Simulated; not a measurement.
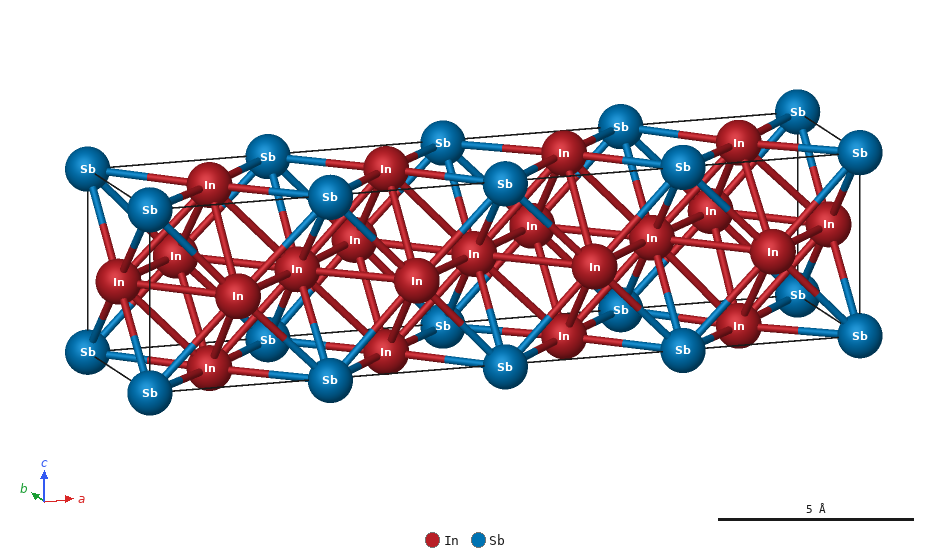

Shown here is a ball-and-stick view of the crystal, taken slightly off an axis. The box is the unit cell; atoms on or close to its faces, edges and corners are drawn wherever they repeat.

- The material is In3Sb.
- All rotations and mirrors are lost; the group is P1.
- It is a distorted form of a primitive cubic structure, space group Pm-3m (No. 221) within 0.25 Å: Cu₃Au (L1₂) type.
- Cell content: 12 In, 4 Sb, that is 4 formula units.
- Each In atom has eight In and four Sb in a cuboctahedral arrangement (about 3.3 to 3.5 Å to In, 3.3 to 3.5 Å to Sb) around it. Sb bonds to twelve In in a cuboctahedral arrangement at about 3.3 to 3.5 Å.
- The bonds build a three-dimensional framework.

The cell started as a structure listed in the Materials Project. Earlier steps of the study, as a rule a relaxation of our own, may have changed the cell and positions, so they can lie some per cent off the listed ones. It was set up as input for a calculation with the program.

Run time: the r2SCAN single point behind this (16 atoms in its input) was stopped at its time limit after 20 min of wall time on one thread of virtual AMD Turin (Zen 5), with a peak memory of 1.7 GiB. The host was shared, and the program was a development build.
